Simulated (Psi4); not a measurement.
# One shape, several levels: O3 (ozone)

We compute a comparison of 4 runs (HF/aug-cc-pVDZ, ULC-VV10/pcseg-0, UB97M-V/heavy-aug-cc-pVTZ, MP2/cc-pVDZ) of O3 (ozone). 

Program for the calculation: Psi4 1.11.

3 further runs of the same task are left out: 2 that didn't finish, 1 set aside as unsound or not needed.

**What is known from experiment.**

Q: Where does the antisymmetric stretch lie?
A: Infrared absorption in solid neon puts ν₃ at 1039 cm⁻¹ at 6.3 K [2] and at 1040.0 cm⁻¹ at 6.5 K [3]. Ozone formed when fragments of H₂O were deposited on a substrate at 10 K absorbs at 1040 cm⁻¹ [1]. These values agree within 1 cm⁻¹, although the surroundings differ.

Q: And the symmetric stretch?
A: A weak band at 1107 cm⁻¹, seen in neon at 6.3 K after laser vaporization of amorphous Mg₂SiO₄, is assigned to ν₁; the ν₁ + ν₃ combination was not seen [2].

Q: Can these bands be compared with harmonic frequencies?
A: Not directly. They are anharmonic fundamentals, and the harmonic values lie higher, by some 50 cm⁻¹ for ν₃ and 30 cm⁻¹ for ν₁.

Q: What are the rotational constants?
A: For gaseous ¹⁷O₃, high-resolution infrared spectra give A = 3.2955, B = 0.4154 and C = 0.3682 cm⁻¹ [4]. For ¹⁶O₃ the same paper quotes 3.5000, 0.4413 and 0.3909 cm⁻¹ from earlier work [4]. Both sets belong to the (001) state, with one quantum in ν₃, and so describe neither the ground state nor the equilibrium geometry. The heavier isotope accounts for the smaller constants of ¹⁷O₃.

Q: Where is the strong ultraviolet absorption?
A: The Hartley band was found at 257 nm in ozone ice, made at 22 K by irradiating a 1:1 mixture of solid O₂ and N₂ with 1 keV electrons [5]. This is a value for a molecular solid, not for the free molecule.

Sources

[1] "Water Formation through a Quantum Tunneling Surface Reaction, OH + H2, at 10 K" (2012, arXiv:1202.1035)
[2] "Cold condensation of dust in the ISM" (2015, arXiv:1502.00388)
[3] "Separate silicate and carbonaceous solids formed from mixed atomic and molecular species diffusing in neon ice" (2020, arXiv:2002.10728)
[4] "High Resolution Infrared Spectroscopy in Support of Ozone Atmospheric Monitoring and Validation of the Potential Energy Function" (2022, doi:10.3390/molecules27030911)
[5] "Vacuum ultraviolet photoabsorption spectroscopy of space-related ices: 1 keV electron irradiation of nitrogen- and oxygen-rich ices" (2020, arXiv:2008.01783)

This is context; the session makes no direct comparison.

### Step 1. The molecule

The species is O3 (3 atoms), meant as a singlet with charge 0. SMILES: `O=[O+][O-]`. Geometry: relaxed at PBE0-D4/def2-TZVP.

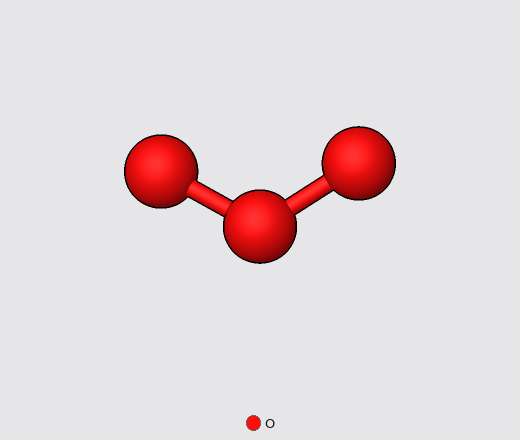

The structure, seen from a chosen angle (oxygen red).

### Step 2. A single-point energy at HF/aug-cc-pVDZ (run 1)

input.dat

```
memory 1.6 GB

molecule geom {
  0 1
  O      0.848700    -0.535900     0.409500
  O     -0.228900    -0.317600    -0.159400
  O     -0.619800     0.853500    -0.250100
  symmetry c1
}

set {
  basis         aug-cc-pVDZ
  puream        true
  e_convergence 1e-09
  d_convergence 1e-08
  scf_type      pk
}

e_tot, wfn = energy("scf", return_wfn=True)
```

On the command line:

```sh
$ psi4 -i input.dat -o output.dat -n 1
```

output.dat:

```text
[...]
  Running in c1 symmetry.
[...]
  Nuclear repulsion =   70.641648328371076
[...]
  Multiplicity = 1
[...]
  Nalpha       = 12
  Nbeta        = 12
[...]
    Number of basis functions: 69
[...]
   @RHF iter   1:  -224.14648467251524   -4.17204e-01   9.27563e-03 DIIS/ADIIS
[...]
   @RHF iter  13:  -224.30092937630684   -5.11591e-13   3.44358e-09 DIIS
[...]
    Orbital Energies [Eh]
    ---------------------
    Doubly Occupied:
       1A    -20.931328     2A    -20.713663     3A    -20.713582
       4A     -1.798432     5A     -1.466301     6A     -1.087651
       7A     -0.853282     8A     -0.815870     9A     -0.807521
      10A     -0.565943    11A     -0.548299    12A     -0.493937
[...]
  @RHF Final Energy:  -224.30092937630684
   => Energetics <=
    Nuclear Repulsion Energy =             70.6416483283710761
    One-Electron Energy =                -448.2935371055576752
    Two-Electron Energy =                 153.3509594008797876
    Total Energy =                       -224.3009293763068399
[...]
 Multipole Moments:
 ------------------------------------------------------------------------------------
     Multipole            Electronic (a.u.)      Nuclear  (a.u.)        Total (a.u.)
 ------------------------------------------------------------------------------------
 L = 1.  Multiply by 2.5417464519 to convert [e a0] to [Debye]
 Dipole X            :         -0.2040410            0.0000000           -0.2040410
 Dipole Y            :         -0.2346033           -0.0000000           -0.2346033
 Dipole Z            :          0.0000000            0.0000000            0.0000000
 Magnitude           :                                                    0.3109203
[...]
```

It took 2.4 s on 1 thread of AMD EPYC 7B13 (Zen 3), shared host; peak memory 0.25 GiB.

### Step 3. Energy and one-electron properties at ULC-VV10/pcseg-0 (DKH2, density fitting) (run 2)

input.in

```
memory 1600 MB

molecule m {
  0 1
  O      0.848700    -0.535900     0.409500
  O     -0.228900    -0.317600    -0.159400
  O     -0.619800     0.853500    -0.250100
}

set basis pcseg-0
set reference uks
set relativistic dkh
set dkh_order 2

e_tot, wfn = energy('lc-vv10', return_wfn=True)
oeprop(wfn, 'NO_OCCUPATIONS', 'QUADRUPOLE', 'LOWDIN_CHARGES', 'MULTIPOLE(3)', title='LC-VV10')
```

On the command line:

```sh
$ psi4 -n 1 input.in input.out
```

input.out:

```text
[...]
  Running in cs symmetry.
[...]
  Nuclear repulsion =   70.641648328371076
[...]
  Multiplicity = 1
[...]
  Nalpha       = 12
  Nbeta        = 12
[...]
    Number of basis functions: 27
[...]
   @DF-UKS iter   1:  -224.39301770791840   -1.36388e-02   3.29799e-02 DIIS/ADIIS
[...]
   @DF-UKS iter   9:  -224.59918870285938   -1.62194e-09   2.33309e-07 DIIS
[...]
   @S^2 Observed:               -1.953992523E-14
[...]
    Orbital Energies [Eh]
    ---------------------
    Alpha Occupied:
       1Ap   -19.339863     2Ap   -19.141651     3Ap   -19.141471
       4Ap    -1.614674     5Ap    -1.308665     6Ap    -0.918306
       1App   -0.790648     7Ap    -0.757363     8Ap    -0.727879
       9Ap    -0.489675     2App   -0.488108    10Ap    -0.469962
    Alpha Virtual:
       3App   -0.089903    11Ap     0.209301    12Ap     0.315430
      13Ap     0.921118    14Ap     1.111680    15Ap     1.150129
       4App    1.344577    16Ap     1.419210     5App    1.504062
      17Ap     1.549825     6App    1.578280    18Ap     1.591219
      19Ap     1.634718    20Ap     1.684797    21Ap     1.860962
[...]
  @DF-UKS Final Energy:  -224.59918870285938
   => Energetics <=
    Nuclear Repulsion Energy =             70.6416483283710761
    One-Electron Energy =                -447.4012199192455910
    Two-Electron Energy =                 171.9264082547947510
    DFT Exchange-Correlation Energy =     -19.8589644990800771
    Empirical Dispersion Energy =           0.0000000000000000
    VV10 Nonlocal Energy =                  0.0929391323004909
    Total Energy =                       -224.5991887028593794
[...]
 Multipole Moments:
 ------------------------------------------------------------------------------------
     Multipole            Electronic (a.u.)      Nuclear  (a.u.)        Total (a.u.)
 ------------------------------------------------------------------------------------
 L = 1.  Multiply by 2.5417464519 to convert [e a0] to [Debye]
 Dipole X            :         -0.1369279            0.0000000           -0.1369279
 Dipole Y            :         -0.1574501            0.0000000           -0.1574501
 Dipole Z            :          0.0000000            0.0000000            0.0000000
 Magnitude           :                                                    0.2086619
 L = 2.  Multiply by 1.3450342976 to convert [e a0^2] to [Debye ang]
 Quadrupole XX       :        -52.9818614           40.0777250          -12.9041364
 Quadrupole XY       :         28.8785664          -28.1926187            0.6859478
[...]
```

Wall time 14 s (1 thread of AMD EPYC 7B13 (Zen 3), shared host); peak memory 0.24 GiB.

Atomic charges (e):

```csv
atom,Löwdin
O1,-0.147
O2,+0.294
O3,-0.147
```

Run 3 isn't shown in full; the table further down has it.

### Step 4. A single-point energy at MP2/cc-pVDZ (run 4)

job.in

```
memory 1600 mb

molecule {
  0 1
  O      0.848700    -0.535900     0.409500
  O     -0.228900    -0.317600    -0.159400
  O     -0.619800     0.853500    -0.250100
  symmetry c1
  no_reorient
  no_com
}

set {
  puream          true
  e_convergence   1e-09
  d_convergence   1e-08
  scf_type        pk
  num_frozen_docc 3
  mp2_type        conv
}

energy('mp2/cc-pVDZ')
```

On the command line:

```sh
$ psi4 job.in job.out -n 1
```

job.out:

```text
[...]
  Running in c1 symmetry.
[...]
  Nuclear repulsion =   70.641648328371062
[...]
  Multiplicity = 1
[...]
  Nalpha       = 12
  Nbeta        = 12
[...]
    Number of basis functions: 42
[...]
   @RHF iter   1:  -224.11006868865388   -4.18310e-01   1.60057e-02 DIIS/ADIIS
[...]
   @RHF iter  13:  -224.27576167224819   -1.47793e-12   3.29336e-09 DIIS
[...]
    Orbital Energies [Eh]
    ---------------------
    Doubly Occupied:
       1A    -20.912117     2A    -20.698068     3A    -20.697988
       4A     -1.793042     5A     -1.458865     6A     -1.079818
       7A     -0.845590     8A     -0.805306     9A     -0.802619
      10A     -0.558824    11A     -0.539481    12A     -0.484270
[...]
  @RHF Final Energy:  -224.27576167224819
   => Energetics <=
    Nuclear Repulsion Energy =             70.6416483283710619
    One-Electron Energy =                -448.4828420945677294
    Two-Electron Energy =                 153.5654320939484876
    Total Energy =                       -224.2757616722481941
[...]
 Multipole Moments:
 ------------------------------------------------------------------------------------
     Multipole            Electronic (a.u.)      Nuclear  (a.u.)        Total (a.u.)
 ------------------------------------------------------------------------------------
 L = 1.  Multiply by 2.5417464519 to convert [e a0] to [Debye]
 Dipole X            :         -0.1720306            0.0000000           -0.1720306
 Dipole Y            :         -0.2386576            0.0000000           -0.2386576
 Dipole Z            :         -0.1197938            0.0000000           -0.1197938
 Magnitude           :                                                    0.3176516
[...]
	SCS-MP2 Total Energy (a.u.)        :  -224.87082695131141
	SOS-MP2 Total Energy (a.u.)        :  -224.81383572141289
	SCSN-MP2 Total Energy (a.u.)       :  -224.57667536611248
[...]
	SOS-PI-MP2 Total Energy (a.u.)     :  -224.90351472960702
[...]
	MP2 Total Energy (a.u.)            :  -224.89513040291439
[...]
```

Run time: 2.3 s. Hardware: 1 thread of AMD EPYC 7B13 (Zen 3), shared host; peak memory 0.21 GiB.

### Step 5. All runs side by side

```csv
run,level,task,integrals,energy (Eh),dipole moment (D),HOMO energy (eV),LUMO energy (eV),wall time
1,HF/aug-cc-pVDZ,energy,pk,-224.300929,0.79,-13.44,-0.91,2.4 s
2,"ULC-VV10/pcseg-0 (DKH2, density fitting)",properties,df,-224.599189,0.53,-12.79,-2.45,14 s
3,UB97M-V/heavy-aug-cc-pVTZ (density fitting),energy,df,-225.439549,0.67,-8.40,-5.83,31 s
4,MP2/cc-pVDZ,energy,pk,-224.895130,–,-13.18,-0.62,2.3 s
```

### Step 6. Outcome

| quantity | value |
| --- | --- |
| run 4: total energy | -224.89513 Eh |
| run 4: HOMO energy (Hartree–Fock orbitals) | -13.18 eV |
| run 4: LUMO energy (Hartree–Fock orbitals) | -0.62 eV |
| run 4: HOMO–LUMO gap (Hartree–Fock orbitals) | 12.56 eV |
| run 4: correlation energy (3 core orbitals frozen) | -619.4 mEh |

What this shows: Over runs 1, 2, 3 the dipole moment (its size) runs from 0.53 D (ULC-VV10/pcseg-0) to 0.79 D (HF/aug-cc-pVDZ). The two ends differ in method and basis and Hamiltonian. Over runs 1, 2, 3 the HOMO–LUMO gap runs from 2.57 eV (UB97M-V/heavy-aug-cc-pVTZ) to 12.53 eV (HF/aug-cc-pVDZ). The two ends differ in method and basis. Totals of different functionals can't be ranked against each other. All runs together took 49 s, the longest 31 s.
